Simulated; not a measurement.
# Relaxation around a Na interstitial in CaF₂

A Na interstitial in CaF₂, a crystal with space group Fm3̄m: neutral, in a supercell of 82 atoms whose total spin moment was set to 1 μB. The atoms were relaxed with PBEsol.

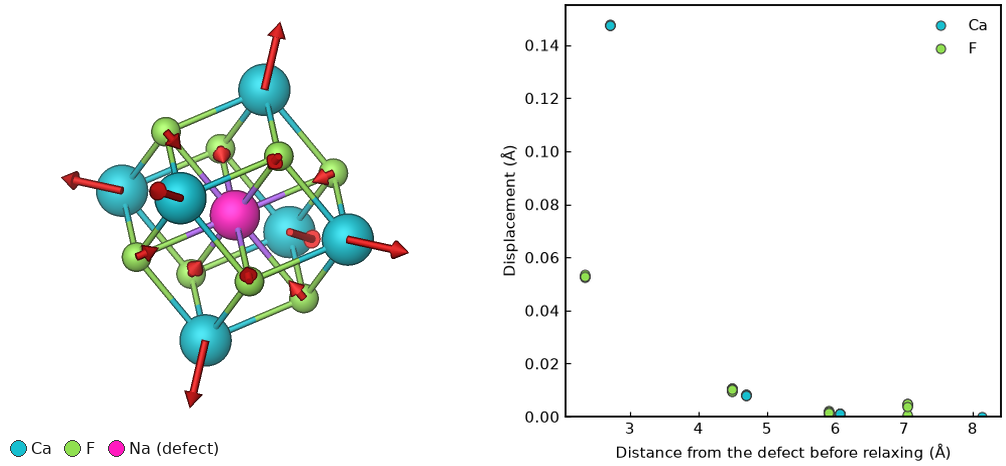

Left: the surroundings of the defect before relaxing, with arrows 10 times as long as the displacements. Right: how far each other atom moves.

The nearest neighbours of the Na atom are eight F. Their distance from it shrinks from 2.35 to 2.29 Å on average. The largest displacement of another atom is 0.15 Å; beyond 5.7 Å, half the shortest distance between a defect and its periodic image, no atom moves by more than 0.01 Å.

Run time: 3.2 min on 4 threads of Arm Neoverse V2, shared host (relaxation of atoms, PBEsol, spin-polarised, NaCa27F54, 82 atoms, k-mesh 1×1×1, cutoff 420 eV).
